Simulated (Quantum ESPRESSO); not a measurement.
# Which axis? Three views of TiBe₁₂

TiBe₁₂ (space group I4/mmm, No. 139); a = 7.292 Å and c = 4.150 Å. The picture shows the structure after relaxing cell and atoms with PBEsol in Quantum ESPRESSO.

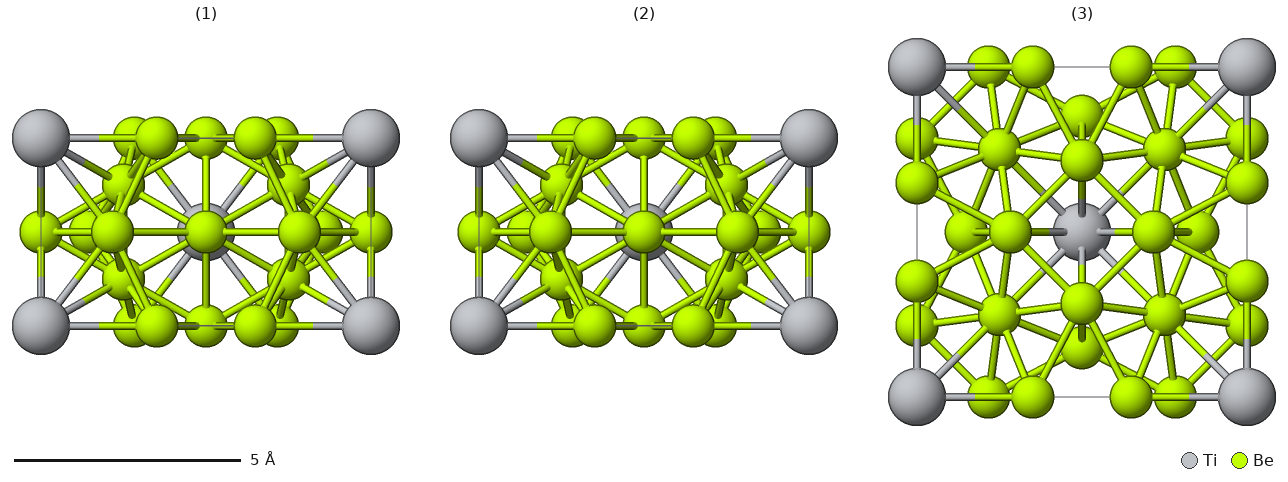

## Questions

1. Which panel looks down c?

## Answers

1. Panel (3). Down c the outline of a tetragonal cell is a square, 7.29 Å on a side. The other two show rectangles of 7.29 by 4.15 Å.

Atoms that lie behind one another merge in such a view: the 53 balls drawn show at 25 places down a, 25 places down b and 33 places down c.

The run says nothing on whether this crystal structure is the stable one.

Run time: 6.6 min on 4 MPI ranks of Arm Neoverse V1, shared host (Quantum ESPRESSO's pw.x, cell relaxation, PBEsol, TiBe12, 13 atoms, k-mesh 8×8×8, cutoff 612.3 eV).

[This study's Quantum ESPRESSO runs used version 7.5.]
